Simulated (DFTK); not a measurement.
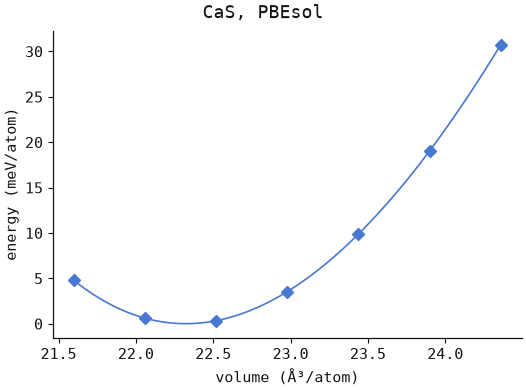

The figure shows the energy against volume for CaS, space group Fm-3m (No. 225).

Cell as given: a = 4.021 Å, b = 4.021 Å, c = 4.021 Å, α = 60.00°, β = 60.00°, γ = 60.00°; 2 atoms.

Method: plane-wave DFT, no spin polarisation; energies at scaled volumes of the given cell, shape and fractions fixed, counted from the fit's minimum, third-order Birch-Murnaghan fit (DFTK 0.8.2). Level: PBEsol.

```json
{"setting": "k mesh", "value": "8×8×8"}
{"setting": "occupations", "value": "Fermi–Dirac"}
{"setting": "smearing width", "value": "0.05 eV"}
{"setting": "potentials", "value": "dojo.nc.sr.pbesol.v0_4_1.standard"}
{"setting": "wave cutoff", "value": "1034 eV"}
```

Question: What equilibrium volume and bulk modulus follow from the curve?

Answer: A third-order Birch–Murnaghan fit gives V0 = 22.32 Å³/atom, B0 = 61.6 GPa and B′ = 4.2.

Timing: the PBEsol equation of state behind this (2 atoms in its input) needed 10 min on one thread of Intel Xeon 6975P-C (Granite Rapids). Command: `julia --threads=1 run.jl`. The host was shared with other jobs.
